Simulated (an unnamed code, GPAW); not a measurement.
## Accuracy in the optics of SnS2 (model structure)

How far do the settings move the optical read-outs of SnS2 (model structure)? The cell was made here by substitution or stacking, whether or not such a phase is known. The cell is first relaxed with the unnamed code.

Method: DFT, revPBE, plane-wave PAW (GPAW data sets), scalar-relativistic, RPA, optical limit, in GPAW 26.7.0.

### Step 1. Starting point

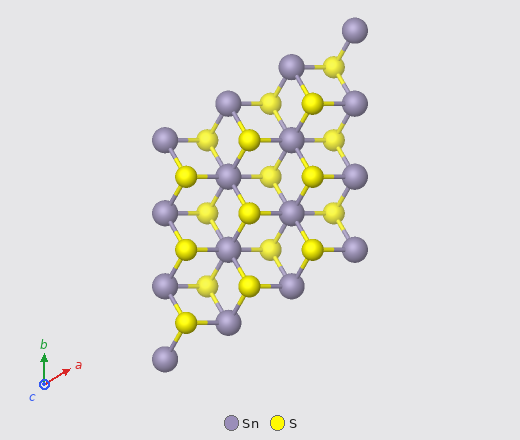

The starting structure, seen from above (tin purple, sulfur yellow). 3×3×1 cells are drawn. Some periodic images of atoms are drawn too.

The cell holds 3 atoms: 1 Sn and 2 S. Its edges and angles: a = 3.250 Å, b = 3.250 Å, c = 29.124 Å, α = 90.0°, β = 90.0°, γ = 60.0°. All Ti replaced by Sn in a single layer of TiS2. Vacuum lies along c. The height across the vacuum is the one that the program set for its solve, not the one typed.

### Step 2. Relaxation

Spectra hang on bond lengths, so the cell is first brought to its minimum.

This step: DFT, revPBE, plane-wave PAW, default files, scalar-relativistic, relaxation (unnamed code).

Input file input.yaml:

```yaml
crystal:
  lattice:
    - [3.2495790514, -8.0e-10, 0.0]
    - [1.62491352, 2.8141464184, 0.0]
    - [0.0, 0.0, 18.80506101]
  atoms:
    - { symbol: Sn, position: [0.0, 0.0, 0.5000806] }
    - { symbol: S, position: [0.33278501, 0.33278501, 0.57077285] }
    - { symbol: S, position: [0.66604039, 0.66604039, 0.42922715] }
  periodic: [true, true, false]
kpoints:
  mp_grid: { grid: [8, 8, 1] }
scf:
  occupations: { method: fermi_dirac, width: 0.05 }
hamiltonian:
  xc: revpbe
output:
  forces: true
  stress: true
relax:
  f_tol: 0.02
  max_steps: 50
  cell: {}
```

Started as:

```
> dft run input.yaml --threads 1 --pin off --max-ram 4096MiB --backend cpu --events-out ev --progress --plain --runs-dir out
```

Numbers of over 12 decimals in the logs are rounded to 6 here.

The log of the run:

```text
[...]
F+E_penalty+E_count = -7840.62626064 eV   max|allowed force component| = 3.013e-4 eV/Å   (the final SCF, on the basis selected at the relaxed cell)
  cell:  # Å, volume = 350.8132 Å³
    - [3.729499, -8.250810435998053e-5, 0]
    - [1.864820, 3.229800, 0]
    - [0, 0, 29.123551]
  atoms:
    - { symbol: Sn, position: [-0.000391326, -0.000391326, 0.322867] }
    - { symbol: S, position: [0.332942, 0.332942, 0.373661] }
    - { symbol: S, position: [0.666275, 0.666275, 0.272074] }
[key lines of the parts left out:]
SCF converged after 6 iterations
Free energy (F): -7840.626261 eV
Fermi energy:    -5.958111 eV
P = ½ c Tr σ = -0.0013 N/m
```

Elapsed: 97 s, on 1 thread of Arm Neoverse V1, shared host; peak memory 0.48 GiB.

With the open boundary the program solves in a cell lengthened to 29.1 Å along the normal; volumes below are of that cell.

Step by step:

```
step  energy less that of the first step (eV)  largest force component (eV/Å)  volume (Å³)
   1                                   0.0000                          6.2426       266.33
   2                                  -2.1101                          1.3819       278.70
   3                                  -2.8506                          0.7219       306.31
   4                                  -3.1642                          0.1881       334.79
   5                                  -3.1970                          0.0369       346.72
   6                                  -3.1980                          0.0023       349.70
  7*                                  -3.2113                          0.0094       349.70
   8                                  -3.2114                          0.0241       350.94
   9                                  -3.2114                          0.0003       350.81
 10*                                  -3.2115                          0.0003       350.81
```

Relaxation steps marked * repeat the geometry before them on a plane-wave basis chosen anew for their cell, so energy and pressure can jump there.

The run keeps the 2 symmetry operations that it works with, so distortions that break them were not tested.

```
cell as run  before  after   change
      a (Å)   3.250  3.729  +14.8 %
      b (Å)   3.250  3.729  +14.8 %
```

The atoms that moved most (Å, along periodic axes as changes of fractional coordinates times the final cell, across vacuum about the mean position):

```
atom     dx     dy      dz  length
  S2  0.001  0.001   0.149   0.149
  S3  0.001  0.001  -0.148   0.148
```

Final coordinates:

```xyz
3
Lattice="3.7295 -0.0001 0.0000 1.8648 3.2298 0.0000 0.0000 0.0000 29.1236" Properties=species:S:1:pos:R:3
Sn   -0.0022   -0.0013    9.4030
S     1.8626    1.0753   10.8823
S     3.7274    2.1519    7.9237
```

The relaxation ends with a largest force component of 3.0e-4 eV/Å.

### Step 3. Ground state

The self-consistent density comes first; it also tells whether there is a gap, which decides the occupations and the need for a Drude term.

This step: DFT, revPBE, plane-wave PAW (GPAW data sets), scalar-relativistic, ground state (GPAW 26.7.0).

The cell differs from the one that the last finished run ended in (c 29.124 → 18.805 Å).

Input file gs.py:

```python
from ase import Atoms
from ase.dft.bandgap import bandgap
from gpaw import GPAW, PW, FermiDirac

atoms = Atoms(['Sn', 'S', 'S'],
              cell=[[3.729499088377, -0.000082162290, 0.000000000000],
                    [1.864820698819, 3.229799872780, 0.000000000000],
                    [0.000000000000, 0.000000000000, 18.805061010000]],
              scaled_positions=[[0.999608673900, 0.999608673900, 0.500000000000],
                                [0.332942007233, 0.332942007233, 0.578664318700],
                                [0.666275340567, 0.666275340567, 0.421335681300]],
              pbc=[True, True, False])
atoms.calc = GPAW(mode=PW(500), xc='revPBE', kpts={'size': (7, 7, 1), 'gamma': True},
                  occupations=FermiDirac(0.05), maxiter=150, txt='gs.txt')
print('energy (eV)', atoms.get_potential_energy())
print('Fermi level (eV)', atoms.calc.get_fermi_level())
print('valence electrons', atoms.calc.get_number_of_electrons())
print('gap (eV)', bandgap(atoms.calc, output=None)[0])
print('direct gap (eV)', bandgap(atoms.calc, direct=True, output=None)[0])
atoms.calc.write('gs.gpw')
```

Started as:

```
> OMP_NUM_THREADS=1 python gs.py
```

The log of the run:

```text
__  _  _
 | _ |_)|_||  |
 |__||  | ||/\| - 26.7.0

Versions:
  Python: 3.12.14
  ASE:    3.29.0
  Numpy:  2.5.5
  Scipy:  1.18.1
  Libxc:  7.0.0

Input parameters:
  mode=PW(ecut=500.0),
  kpts=MonkhorstPack(size=(7, 7, 1), gamma=True),
  maxiter=150,
  occupations=Occupations(name='fermi-dirac', width=0.05, fixmagmom=False),
  xc=XC(name='revPBE')

Diagonalizing LCAO Hamiltonian
Converting LCAO to pw mode

       S
[...]
|         15 |         1.992 |     0.000 |
|         16 |         1.992 |     0.000 |

Gap: 1.718 eV
Transition (v -> c):
  (s=0, k=2, n=12, [0.14, 0.00, 0.00]) -> (s=0, k=12, n=13, [0.43, 0.00, 0.00])
Direct/indirect transitions are different
Direct gap: 1.916 eV
Transition at: (s=0, k=12, n=12, [0.43, 0.00, 0.00])
vacuum-level: 3.392  # V

--- standard output ---
energy (eV) -12.617433
Fermi level (eV) -2.535587
valence electrons 26.0
gap (eV) 1.717576
direct gap (eV) 1.916027
[key lines of the parts left out:]
Converged in 10 steps
Free energy:     -12.617433
dipole moment: (18.506219, 10.684027, 0.000050)  # |e|*Ang
```

Numbers from this step:

| Quantity | Value |
| --- | --- |
| energy | -12.62 eV |
| Fermi energy | -2.536 eV |
| gap on the k-mesh | 1.718 eV |
| direct gap on the mesh | 1.916 eV |
| electrons | 26 |

There is a gap, 1.72 eV on this mesh (points off the mesh can give less), so no carriers' term is needed.

### Step 4. Bands for the response

The response needs many more empty bands than the density does.

This step: DFT, revPBE, plane-wave PAW (GPAW data sets), scalar-relativistic, bands at fixed density (GPAW 26.7.0).

Input file nscf.py:

```python
from ase.dft.bandgap import bandgap
from gpaw import GPAW, FermiDirac

calc = GPAW('gs.gpw').fixed_density(kpts={'size': (24, 24, 1), 'gamma': True}, nbands=57, convergence={'bands': 51},
                                    occupations=FermiDirac(0.001), txt='nscf.txt')
print('gap (eV)', bandgap(calc, output=None)[0])
print('direct gap (eV)', bandgap(calc, direct=True, output=None)[0])
print('top band over the Fermi level (eV)', min(calc.get_eigenvalues(kpt=k)[50] for k in range(len(calc.get_ibz_k_points()))) - calc.get_fermi_level())
calc.write('full.gpw', mode='all')
```

Started as:

```
> OMP_NUM_THREADS=1 python nscf.py
```

The log of the run:

```text
Diagonalizing LCAO Hamiltonian
Converting LCAO to pw mode
convergence criteria:
- Maximum integral of absolute [eigenst]ate change: 4e-08 eV^2 / valence electron
maximum number of iterations: 150

SCF iterations
|iter     |      energy | eigst |  dens |
|iter:   1||             | +3.59 |       |
|iter:   2||             | +2.18 |       |
|iter:   3||             | +1.28 |       |
[...]
|iter:  13||             | -6.53 |       |
|iter:  14||             | -7.03 |       |
|iter:  15||             | -7.43c|       |
SCF steps: 15
  __  _  _
 | _ |_)|_||  |
 |__||  | ||/\| - 26.7.0

Versions:
  Python: 3.12.14
  ASE:    3.29.0
  Numpy:  2.5.5
  Scipy:  1.18.1
  Libxc:  7.0.0

Input parameters:
  mode=PW(ecut=500.0),
  convergence={'bands': 51},
  gpts=array([20, 20, 98]),
  kpts=MonkhorstPack(size=(24, 24, 1), gamma=True),
  maxiter=150,
  nbands=57,
  occupations=Occupations(name='fermi-dirac', width=0.001, fixmagmom=False),
  parallel={},
  xc=XC(name='revPBE')

--- standard output ---
gap (eV) 1.627622
direct gap (eV) 1.842788
top band over the Fermi level (eV) 18.616589
```

Read-outs, printed or worked out from the files:

```
gap on the k-mesh      : 1.628 eV
direct gap on the mesh : 1.843 eV
```

### Step 5. Dielectric function, RPA

Local fields let the induced charge screen the field inside the cell, which as a rule lowers ε, most along directions where the density is uneven.

This step: DFT, revPBE, plane-wave PAW (GPAW data sets), scalar-relativistic, RPA, optical limit (GPAW 26.7.0).

Input file df.py:

```python
from gpaw.response.df import DielectricFunction

df = DielectricFunction('full.gpw', frequencies={'type': 'nonlinear', 'domega0': 0.03, 'omega2': 8},
                        ecut=50,
                        eta=0.1,
                        nbands=51,
                        truncation='2D',
                        txt='df.txt')
for direction in ['x', 'y', 'z']:
    df.get_polarizability(xc='RPA', direction=direction, filename=f'df_{direction}.csv')
```

Started as:

```
> OMP_NUM_THREADS=1 python df.py
```

The log of the run:

```text
Using integrator: PointIntegrator
NonLinearFrequencyDescriptor(from 0.000 to 42.001 eV, 442 points)
Nonperiodic BCs:  [False False  True]
Using integrator: PointIntegrator
NonLinearFrequencyDescriptor(from 0.000 to 42.001 eV, 442 points)
Nonperiodic BCs:  [False False  True]

Calculating chi0 body with:
    Ground state adapter containing:
    Number of spins: 1
    Number of kpoints: 576
    Number of irreducible kpoints: 157
    Number of completely occupied states: 13
    Number of partially occupied states: 13

    Linear response parametrization:
    q_c: [0.0, 0.0, 0.0]
[...]
Calculating chi0 optical extensions with:
    Ground state adapter containing:
    Number of spins: 1
    Number of kpoints: 576
    Number of irreducible kpoints: 157
    Number of completely occupied states: 13
    Number of partially occupied states: 13

    Linear response parametrization:
    Number of frequency points: 442
    Planewave cutoff: 50.0
    Number of bands: 51
    Number of planewaves: 177
    Broadening (eta): 0.1
Integrating chi0 head and wings.

Symmetries of q_c:
    Direct symmetries (Uq -> q): 2
    Indirect symmetries (TUq -> q): 2
In total 4 allowed symmetries.

157 groups of equivalent kpoints. 72.743056% reduction.

Integral kind: spectral function wings
```

Numbers from this step:

```
static polarisability along x : 3.077 Å
strongest absorbance peak     : 5.190 eV
peak absorbance               : 18.99 %
```

The absorbance of the free sheet, E ∥ x or y has structure finer than the step of the table below, so its rows give means over 1 eV, whole bins alone (the curve runs from 0 to 15.0 eV). Peaks (eV: height): 4.0: 14.2, 5.2: 18.9, 7.0: 14.9, 9.0: 8.77.

Values under the direct gap are tails of Lorentzian lines. Table of absorbance of the free sheet, E ∥ x or y by photon energy; means over each step:

```
photon energy (eV)  absorbance of the free sheet, E ∥ x or y (%)
                 1                                        0.0280
                 2                                         0.507
                 3                                          3.45
                 4                                          10.2
                 5                                          14.0
                 6                                          12.3
                 7                                          12.5
                 8                                          6.13
                 9                                          7.66
                10                                          7.22
                11                                          4.94
                12                                          4.27
                13                                          3.75
                14                                          3.55
```

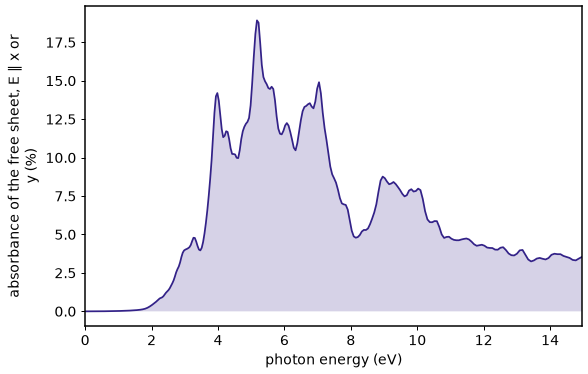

Absorbance of the free sheet, E ∥ x or y, plotted against photon energy.

### Step 6. Scissors of 1.5 eV

The gap is opened by hand; the transitions move up and the static response falls.

df.py, as its differences from that of step 5:

```diff
@@ -7,4 +7,5 @@
                         truncation='2D',
+                        eshift=1.5,
                         txt='df.txt')
-for direction in ['x', 'y', 'z']:
+for direction in ['x']:
     df.get_polarizability(xc='RPA', direction=direction, filename=f'df_{direction}.csv')
```

Started as:

```
> OMP_NUM_THREADS=1 python df.py
```

The log of the run:

```text
Using integrator: PointIntegrator
NonLinearFrequencyDescriptor(from 0.000 to 42.001 eV, 442 points)
Nonperiodic BCs:  [False False  True]
Using integrator: PointIntegrator
NonLinearFrequencyDescriptor(from 0.000 to 42.001 eV, 442 points)
Nonperiodic BCs:  [False False  True]

Calculating chi0 body with:
    Ground state adapter containing:
    Number of spins: 1
    Number of kpoints: 576
    Number of irreducible kpoints: 157
    Number of completely occupied states: 13
    Number of partially occupied states: 13

    Linear response parametrization:
    q_c: [0.0, 0.0, 0.0]
[...]
Calculating chi0 optical extensions with:
    Ground state adapter containing:
    Number of spins: 1
    Number of kpoints: 576
    Number of irreducible kpoints: 157
    Number of completely occupied states: 13
    Number of partially occupied states: 13

    Linear response parametrization:
    Number of frequency points: 442
    Planewave cutoff: 50.0
    Number of bands: 51
    Number of planewaves: 177
    Broadening (eta): 0.1
Integrating chi0 head and wings.

Symmetries of q_c:
    Direct symmetries (Uq -> q): 2
    Indirect symmetries (TUq -> q): 2
In total 4 allowed symmetries.

157 groups of equivalent kpoints. 72.743056% reduction.

Integral kind: spectral function wings
```

Read-outs, printed or worked out from the files:

| Property | Result |
| --- | --- |
| static polarisability along x | 2.390 Å |
| strongest absorbance peak | 6.694 eV |
| peak absorbance | 23.20 % |

The absorbance of the free sheet has structure finer than the step of the table below, so its rows give means over 1 eV, whole bins alone (the curve runs from 0 to 15.0 eV). Peaks (eV: height): base run 4.0: 14.2, 5.2: 18.9, 7.0: 14.9, 9.0: 8.77; scissors of 1.5 eV 5.5: 18.6, 6.7: 23.1, 8.5: 17.6, 10.4: 10.2.

The runs together. Absorbance of the free sheet against photon energy; means over each step:

```
photon energy (eV)  base run (%)  scissors of 1.5 eV (%)
                 1        0.0280                 0.00892
                 2         0.507                  0.0430
                 3          3.45                   0.224
                 4          10.2                    2.69
                 5          14.0                    9.01
                 6          12.3                    14.8
                 7          12.5                    18.1
                 8          6.13                    15.0
                 9          7.66                    11.2
                10          7.22                    7.13
                11          4.94                    9.28
                12          4.27                    6.85
                13          3.75                    5.20
                14          3.55                    4.53
```

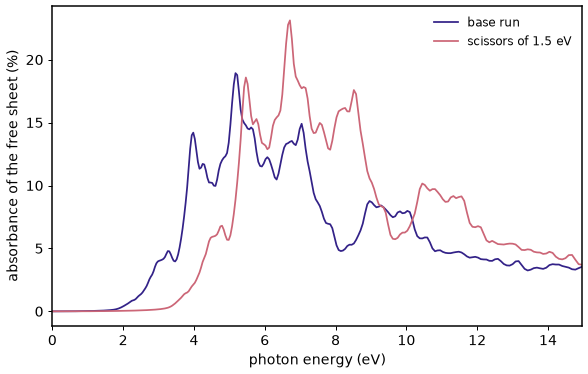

Absorbance of the free sheet against photon energy.

The static polarisability goes from 3.08 to 2.39 Å and the strongest peak goes from 5.19 to 6.69 eV.

### Step 7. Broadening, 0.5 eV

The broadening is typed; it stands in for lifetimes and for the finite mesh, and it sets peak heights.

df.py, as its differences from that of step 6:

```diff
@@ -4,6 +4,5 @@
                         ecut=50,
-                        eta=0.1,
+                        eta=0.5,
                         nbands=51,
                         truncation='2D',
-                        eshift=1.5,
                         txt='df.txt')
```

Started as:

```
> OMP_NUM_THREADS=1 python df.py
```

The log of the run:

```text
Using integrator: PointIntegrator
NonLinearFrequencyDescriptor(from 0.000 to 42.001 eV, 442 points)
Nonperiodic BCs:  [False False  True]
Using integrator: PointIntegrator
NonLinearFrequencyDescriptor(from 0.000 to 42.001 eV, 442 points)
Nonperiodic BCs:  [False False  True]

Calculating chi0 body with:
    Ground state adapter containing:
    Number of spins: 1
    Number of kpoints: 576
    Number of irreducible kpoints: 157
    Number of completely occupied states: 13
    Number of partially occupied states: 13

    Linear response parametrization:
    q_c: [0.0, 0.0, 0.0]
[...]
Calculating chi0 optical extensions with:
    Ground state adapter containing:
    Number of spins: 1
    Number of kpoints: 576
    Number of irreducible kpoints: 157
    Number of completely occupied states: 13
    Number of partially occupied states: 13

    Linear response parametrization:
    Number of frequency points: 442
    Planewave cutoff: 50.0
    Number of bands: 51
    Number of planewaves: 177
    Broadening (eta): 0.5
Integrating chi0 head and wings.

Symmetries of q_c:
    Direct symmetries (Uq -> q): 2
    Indirect symmetries (TUq -> q): 2
In total 4 allowed symmetries.

157 groups of equivalent kpoints. 72.743056% reduction.

Integral kind: spectral function wings
```

This step gave:

- static polarisability along x: 3.041 Å
- strongest absorbance peak: 5.334 eV
- peak absorbance: 12.82 %

[end of part 1 of 2]

[Machine, clock and banner lines and Python warnings are left out of the logs.]

[Logs are printed without paths, hosts, clocks, repeated set-up lines and the standing remarks that a program may print on its own settings, such as how far it seeks lower states.]

[Hosts, paths, dates, database ids (printed as entryN), source tags and the programs' standing remarks are cut or masked in the printed files.]
